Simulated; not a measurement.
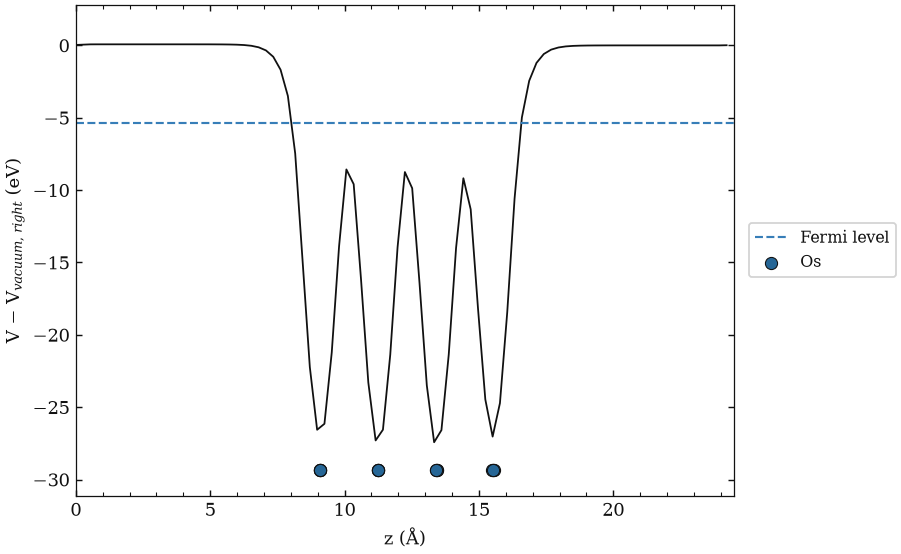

Plane-averaged electrostatic potential energy of an electron across the slab; circles at the bottom mark the heights of the atoms.

The material is a (001) slab cut from Os (P6_3/mmc), 16 atoms in the cell, the slab at its places in the relaxed adsorbed structure.

Computed with an electronic-structure code: DFT PBE+D3(BJ), scalar-relativistic, plane waves, PAW, no spin polarisation, 4×4×1 k mesh, Gaussian smearing of 0.1 eV.

> Read off the work function of each face.

The work function is 5.35 eV at the right face and 5.43 eV at the left.

> Do the two faces differ, and what does that say about the slab's dipole?

The vacuum levels differ by 0.07 eV, so the slab carries a dipole along its normal.

> How thick are slab and vacuum?

The outermost atoms are 6.5 Å apart, which leaves 18.0 Å of vacuum in a cell 24.5 Å high.

The atoms aren't at rest in this cell (largest force 0.9 eV/Å), so the relaxed material can differ. Spin-orbit coupling is left out, which matters for Os.

The PBE+D3(BJ) single point behind this (16 atoms in its input) needed 9.3 s of wall time on 4 threads of AMD EPYC 9R45 (Zen 5), with a peak memory of 2.2 GiB. The host was shared, and the program was a development build.
